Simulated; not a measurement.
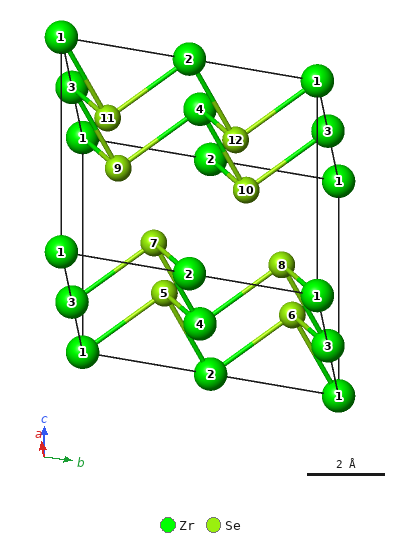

Fig. 1: The structure as given in the input (ball-and-stick view of the cell of the calculation, seen at an oblique angle; atoms are numbered from 1 in the order of the input). Near neighbours in the crystal (not all of them lie inside the picture): Zr has 6 Se at 2.69 Å; Se has 3 Zr at 2.69 Å.

Run report: ZrSe₂, single-point calculation

- system: ZrSe₂ (P-3m1, 12 atoms in the cell)
- method: DFT PBE+D3(BJ), scalar-relativistic, plane waves, PAW, no spin polarisation

The structure derives from an entry of the Crystallography Open Database. It belongs to a series of runs on one base structure; here: the host in the larger cell, on the changed cell's mesh. Figures and captions count atoms from 1; the log counts them from 0 in places.

Input file
```yaml
crystal:
  lattice:
    - [7.4722426138, 1.0e-10, 0.0]
    - [-3.736121307, 6.4711519268, 0.0]
    - [0.0, 0.0, 6.0363398387]
  atoms:
    - { symbol: Zr, position: [0.0, 0.0, 0.0] }
    - { symbol: Zr, position: [0.0, 0.5, 0.0] }
    - { symbol: Zr, position: [0.5, 0.0, 0.0] }
    - { symbol: Zr, position: [0.5, 0.5, 0.0] }
    - { symbol: Se, position: [0.1666666667, 0.3333333333, 0.2648971153] }
    - { symbol: Se, position: [0.1666666667, 0.8333333333, 0.2648971153] }
    - { symbol: Se, position: [0.6666666667, 0.3333333333, 0.2648971153] }
    - { symbol: Se, position: [0.6666666667, 0.8333333333, 0.2648971153] }
    - { symbol: Se, position: [0.3333333333, 0.1666666667, 0.7351028847] }
    - { symbol: Se, position: [0.3333333333, 0.6666666667, 0.7351028847] }
    - { symbol: Se, position: [0.8333333333, 0.1666666667, 0.7351028847] }
    - { symbol: Se, position: [0.8333333333, 0.6666666667, 0.7351028847] }
basis:
  ecutwfc: 420
kpoints:
  mp_grid: { grid: [6, 6, 6] }
hamiltonian:
  xc: pbe
  dispersion: d3bj
scf:
  occupations: { method: gaussian, width: 0.1 }
output:
  forces: true
  stress: true
  eigenvalues: true
```

Command:
```bash
dft run input.yaml --threads 2 --pin off --max-ram 5120MiB --backend cpu --events-out ev --progress --plain --runs-dir out
```

What the program printed
```
Engine: dft, aarch64-unknown-linux-gnu
Pseudopotentials: kind: paw
Pseudopotential: Zr, paw, valence charge 12, recommended cutoff 420 eV (normal), Zr.paw
Pseudopotential: Se, paw, valence charge 16, recommended cutoff 420 eV (normal), Se.paw
Functional definition: PBE
  parameter kappa = 0.804
  parameter beta = 0.06672455060314922
  exchange = pbe_x(kappa = kappa, mu = beta*pi^2/3)
  correlation = pbe_c(beta = beta)
Crystal: 12 atoms, lattice volume = 291.881 Å³
Basis set: ecut = 420 eV, 5685 PW (Γ), exchange–correlation on 100×100×90 points (8 copies of the dense FFT grid, shifted against one another)
Bands: 106, of which v1, the nominal top of the filled ones, is band 88 counted from 1 (87 counted from 0)
Symmetry: 48 space group operations
Space group: P-3m1 (ITA 164), of the structure as read, at distance tolerance 6.6e-5 Å
k-points: 34 of 216
Non-local potential: Zr, projectors of the file, l = 0: 3, l = 1: 2, l = 2: 2, l = 3: 2
Non-local potential: Se, projectors of the file, l = 0: 2, l = 1: 2, l = 2: 3, l = 3: 1
PAW form: soft (Blöchl's): semilocal exchange-correlation on the pseudo side does not see the compensation charge
PAW one-centre angular grid: Zr, 590 points (default); XC on 64 Gauss nodes
PAW one-centre angular grid: Se, 590 points (default); XC on 64 Gauss nodes
Initial density: superposition of atomic densities (neutral atoms: chi_scale 0, normalization atom), corrected by the library's trained network
Initial wavefunctions: pseudopotential atomic-orbital guess
Functional: x = pbe(κ = 0.804, μ = 0.2195149727645171), c = pbe(β = 0.06672455060314922)
SCF iter   1: F=—  HF=-60508.875083 eV  |F-HF|=—  |Δ(HF+E_count)|=         —  Δρ=1.23e-3  dr2=6.27e-3  ethr=1.77e-3  ⟨swp⟩=5.5  Hψ=13542  notcnv=0  defer=27
preconditioner: auto → Kerker (q_TF=auto, 2.508 Å⁻¹)  [metal: Δε(μ)=0.039 eV  Ē_g=7.767 eV  σ=0.100 eV  W_gap=0.21  n_scr=70 (ndim 8)  ℏωp=17.4 eV  f_vac=0.031  D(μ)=0.61/eV (n_scr^D=0)]
SCF iter   2: F=—  HF=-60508.874613 eV  |F-HF|=—  |Δ(HF+E_count)|=   4.69e-4  Δρ=6.82e-4  dr2=1.37e-3  ethr=3.56e-6  ⟨swp⟩=2.0  Hψ=7122  notcnv=0  defer=28
SCF iter   3: F=—  HF=-60508.875153 eV  |F-HF|=—  |Δ(HF+E_count)|=   5.40e-4  Δρ=1.93e-4  dr2=2.32e-4  ethr=7.77e-7  ⟨swp⟩=2.6  Hψ=5555  notcnv=0  defer=28
SCF iter   4: F=—  HF=-60508.875175 eV  |F-HF|=—  |Δ(HF+E_count)|=   2.19e-5  Δρ=8.27e-5  dr2=5.26e-5  ethr=1.32e-7  ⟨swp⟩=2.6  Hψ=6254  notcnv=0  defer=28
SCF iter   5: F=—  HF=-60508.875059 eV  |F-HF|=—  |Δ(HF+E_count)|=   1.16e-4  Δρ=3.35e-5  dr2=1.01e-5  ethr=2.99e-8  ⟨swp⟩=2.0  Hψ=4091  notcnv=0  defer=28
SCF iter   6: F=—  HF=-60508.875061 eV  |F-HF|=—  |Δ(HF+E_count)|=   1.65e-6  Δρ=1.10e-5  dr2=7.91e-7  ethr=5.72e-9  ⟨swp⟩=2.0  Hψ=4070  notcnv=0  defer=28
SCF iter   7: F=-60508.875061 eV  HF=-60508.875061 eV  |F-HF|=1.66e-8  |Δ(HF+E_count)|=   3.09e-7  Δρ=3.20e-6  dr2=6.30e-8  ethr=5.68e-11  ⟨swp⟩=7.6  Hψ=14669  notcnv=0
SCF 1 converged in 7 iterations: F = -60508.875061 eV  dr2 = 6.30e-8
  greatest PAW one-centre occupation: 1.000 electrons in one spin orbital (limit 2), on the Se atom at site 11 (counted from 0), in its partial waves of l = 2
```

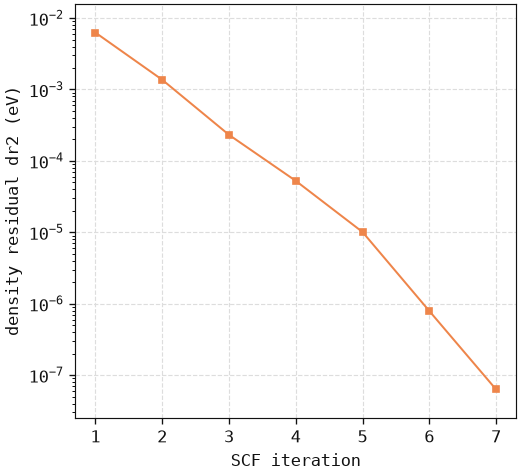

Fig. 2: Convergence of the self-consistent field: density residual dr2 against the SCF iteration. The residual falls at every step.

```
SCF converged after 7 iterations
Free energy (F): -60508.875061 eV
Harris-Foulkes:  -60508.875061 eV  (|F-HF|=1.66e-8)
Internal energy: -60508.871678 eV  (E = F + TS)
E sigma→0 (E₀):  -60508.873369 eV
Entropy (-TS):   -0.003383 eV (-0.282 meV/atom)
Fermi energy:    9.748565 eV
--- Per-component energies (eV) ---
  E_band       = -3445.028322
  E_kinetic    = 2284.924058
  E_local      = -22369.057436  (includes V_loc(G=0)·N_el)
  E_nonlocal   = -4455.649851
  E_hartree    = 10606.804148
  E_xc         = -1486.582806
  E_vxc        = -1557.181039  (∫ρ·V_xc dr)
  E_paw        = -27101.377935  (= ΣΔE_a)
  E_vpaw       = 1438.319596  (= ΣTr[D̂ρ^β])
  E_aug_tail   = -0.004642  (compensation charges beyond the density's cutoff)
  E_ewald      = -17983.058211
  E_disp       = -4.869004  (pairwise vdW)
  E_smearing   = -0.003383  (= −TS)
  E_closure    = 0.000000  (closes the sum)
  Σ components = -60508.875061   (vs F -60508.875061, Δ=0.00e0)
--- Forces (eV/Å), atoms counted from 1 ---
  atom   1  Zr     0.00000000     0.00000000     0.00000000
  atom   2  Zr     0.00000000    -0.00000000     0.00000000
  atom   3  Zr     0.00000000     0.00000000     0.00000000
  atom   4  Zr    -0.00000000     0.00000000     0.00000000
  atom   5  Se    -0.00000000    -0.00000000    -0.00663698
  atom   6  Se     0.00000000     0.00000000    -0.00663698
  atom   7  Se    -0.00000000    -0.00000000    -0.00663698
  atom   8  Se    -0.00000000    -0.00000000    -0.00663698
  atom   9  Se     0.00000000     0.00000000     0.00663698
  atom  10  Se     0.00000000     0.00000000     0.00663698
  atom  11  Se     0.00000000     0.00000000     0.00663698
  atom  12  Se     0.00000000     0.00000000     0.00663698
  max |Σ_I F_I| component: 1.04e-17 eV/Å
--- Stress (GPa, compression-positive) ---
       -0.050188       0.000000       0.000000
        0.000000      -0.050188       0.000000
       -0.000000       0.000000      -0.078023
  P = ⅓ Tr σ = -0.0595 GPa (-0.595 kbar)
--- Band table (eV; the first three rows and the last of 34) ---
  k-point 0: bands = ["-39.8122", "-39.7998", "-39.7998", "-39.7998", "-37.3872", "-37.3872", "-37.3872", "-37.3869", "-37.3869", "-37.3867", "-37.3867", "-37.3867", "-37.3863", "-37.3863", "-37.3860", "-37.3860", "-37.3860", "-37.3843", "-37.3843", "-37.3843", "-37.3835", "-37.3832", "-37.3830", "-37.3830", "-37.3830", "-37.3829", "-37.3829", "-37.3829", "-37.3756", "-37.3756", "-37.3755", "-37.3755", "-37.3754", "-37.3754", "-37.3754", "-37.3752", "-37.3752", "-37.3752", "-37.3748", "-37.3748", "-37.3748", "-37.3747", "-37.3747", "-37.3747", "-17.9630", "-17.9630", "-17.9630", "-17.8705", "-17.8176", "-17.8176", "-17.8176", "-17.7966", "-17.7966", "-17.7966", "-17.7505", "-17.7505", "-3.8126", "-2.6752", "-2.6752", "-2.6752", "-2.4621", "-2.4621", "-2.4621", "-2.4115", "4.6024", "4.8377", "4.8377", "4.8377", "6.5919", "6.5919", "6.5919", "6.7717", "6.7717", "6.7717", "6.9978", "6.9978", "7.1694", "7.1694", "7.1694", "7.2258", "7.2258", "7.2258", "8.1963", "8.1963", "8.1963", "9.6446", "9.6446", "9.7471", "10.0107", "10.0107", "10.0107", "10.7007", "10.7007", "10.9799", "12.2807", "12.2807", "12.2807", "12.7004", "12.7004", "12.7004", "13.7103", "13.7103", "14.3798", "14.3798", "14.3798", "14.4945"]
  k-point 1: bands = ["-39.8122", "-39.7998", "-39.7998", "-39.7998", "-37.3871", "-37.3871", "-37.3871", "-37.3869", "-37.3869", "-37.3868", "-37.3868", "-37.3868", "-37.3863", "-37.3863", "-37.3861", "-37.3861", "-37.3861", "-37.3842", "-37.3842", "-37.3842", "-37.3834", "-37.3832", "-37.3829", "-37.3829", "-37.3829", "-37.3829", "-37.3829", "-37.3829", "-37.3756", "-37.3756", "-37.3755", "-37.3755", "-37.3755", "-37.3755", "-37.3755", "-37.3752", "-37.3752", "-37.3752", "-37.3748", "-37.3748", "-37.3748", "-37.3747", "-37.3747", "-37.3747", "-17.9630", "-17.9630", "-17.9630", "-17.8707", "-17.8177", "-17.8177", "-17.8177", "-17.7966", "-17.7966", "-17.7966", "-17.7506", "-17.7506", "-3.7426", "-2.7308", "-2.7308", "-2.7308", "-2.5239", "-2.3984", "-2.3984", "-2.3984", "4.8278", "4.8278", "4.8278", "4.8412", "6.1257", "6.1257", "6.1257", "6.9803", "6.9803", "6.9803", "7.0169", "7.0169", "7.0816", "7.0816", "7.0816", "7.6174", "7.6174", "7.6174", "8.3361", "8.3361", "8.3361", "9.0736", "9.5744", "9.5744", "9.9877", "9.9877", "9.9877", "10.6909", "10.6909", "11.2434", "12.2799", "12.2799", "12.2799", "12.6943", "12.6943", "12.6943", "13.8459", "13.8459", "14.4368", "14.4368", "14.4368", "14.4922"]
  k-point 2: bands = ["-39.8122", "-39.7998", "-39.7998", "-39.7998", "-37.3870", "-37.3870", "-37.3870", "-37.3870", "-37.3870", "-37.3869", "-37.3869", "-37.3869", "-37.3863", "-37.3863", "-37.3863", "-37.3863", "-37.3863", "-37.3840", "-37.3840", "-37.3840", "-37.3834", "-37.3833", "-37.3829", "-37.3829", "-37.3829", "-37.3829", "-37.3829", "-37.3829", "-37.3756", "-37.3756", "-37.3755", "-37.3755", "-37.3755", "-37.3754", "-37.3754", "-37.3751", "-37.3751", "-37.3751", "-37.3748", "-37.3748", "-37.3748", "-37.3747", "-37.3747", "-37.3747", "-17.9629", "-17.9629", "-17.9629", "-17.8710", "-17.8178", "-17.8178", "-17.8178", "-17.7966", "-17.7966", "-17.7966", "-17.7506", "-17.7506", "-3.5504", "-2.8025", "-2.8025", "-2.8025", "-2.7970", "-2.3104", "-2.3104", "-2.3104", "4.7854", "4.7854", "4.7854", "5.4747", "5.8044", "5.8044", "5.8044", "6.9463", "6.9463", "6.9463", "6.9535", "6.9535", "6.9535", "7.0570", "7.0570", "7.9428", "8.3191", "8.3191", "8.3191", "8.5822", "8.5822", "8.5822", "9.4392", "9.4392", "9.8847", "9.8847", "9.8847", "10.6705", "10.6705", "11.4392", "12.2774", "12.2774", "12.2774", "12.6810", "12.6810", "12.6810", "14.0927", "14.0927", "14.0927", "14.1287", "14.1287", "14.4531"]
  k-point 33: bands = ["-39.8044", "-39.8044", "-39.8044", "-39.7983", "-37.3871", "-37.3869", "-37.3869", "-37.3869", "-37.3868", "-37.3868", "-37.3867", "-37.3867", "-37.3867", "-37.3865", "-37.3865", "-37.3865", "-37.3850", "-37.3850", "-37.3850", "-37.3833", "-37.3831", "-37.3831", "-37.3831", "-37.3830", "-37.3830", "-37.3830", "-37.3828", "-37.3828", "-37.3756", "-37.3756", "-37.3756", "-37.3753", "-37.3753", "-37.3753", "-37.3752", "-37.3751", "-37.3751", "-37.3751", "-37.3751", "-37.3751", "-37.3750", "-37.3750", "-37.3750", "-37.3747", "-17.8961", "-17.8961", "-17.8738", "-17.8738", "-17.8738", "-17.8389", "-17.8389", "-17.8389", "-17.8120", "-17.7894", "-17.7894", "-17.7894", "-2.8488", "-2.8488", "-2.8488", "-2.7781", "-2.7781", "-2.7781", "-2.4852", "-2.4852", "5.5646", "5.5646", "5.5646", "5.7233", "5.7233", "5.9707", "5.9707", "5.9707", "6.2614", "6.9464", "7.1256", "7.1256", "7.1256", "7.5281", "7.5281", "7.6572", "7.6572", "7.6572", "7.6941", "7.6941", "7.6941", "8.4447", "8.4447", "8.4447", "11.0594", "11.0594", "11.0594", "11.2011", "11.2011", "11.2011", "11.5415", "11.6975", "11.6975", "12.5676", "12.5676", "12.5676", "13.5281", "13.5281", "13.5281", "13.5737", "13.5737", "13.5737"]
```

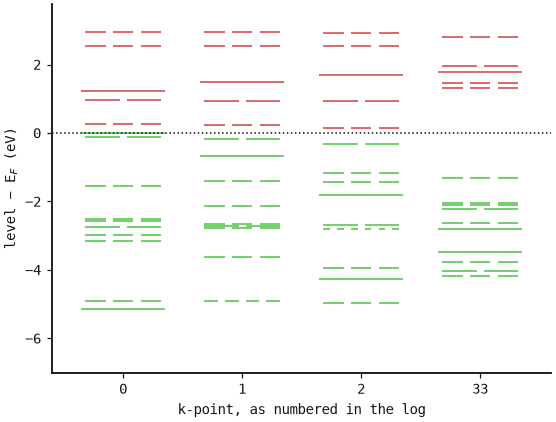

Fig. 3: Kohn–Sham levels near the Fermi level (dotted) at the few k-points that the log prints; levels within 0.02 eV of each other stand side by side. Among these points the highest filled and lowest empty levels are 0.14 eV apart; the gap on the full mesh, 0.02 eV, has an edge at a point that isn't printed.

Results in brief

```csv
quantity,value
outcome,converged
space group (tolerance 0.01 Å),P-3m1 (164)
electrons treated,176
free energy,−60508.8751 eV
Fermi energy,9.749 eV
gap on the k-point mesh,0.02 eV
pressure,−0.06 GPa
largest force (length of the vector),0.007 eV/Å
hardware,"2 threads of Arm Neoverse V2, 24 GiB of memory available, shared host"
wall time,21 s (CPU time 42 s)
peak memory,1.1 GiB
```
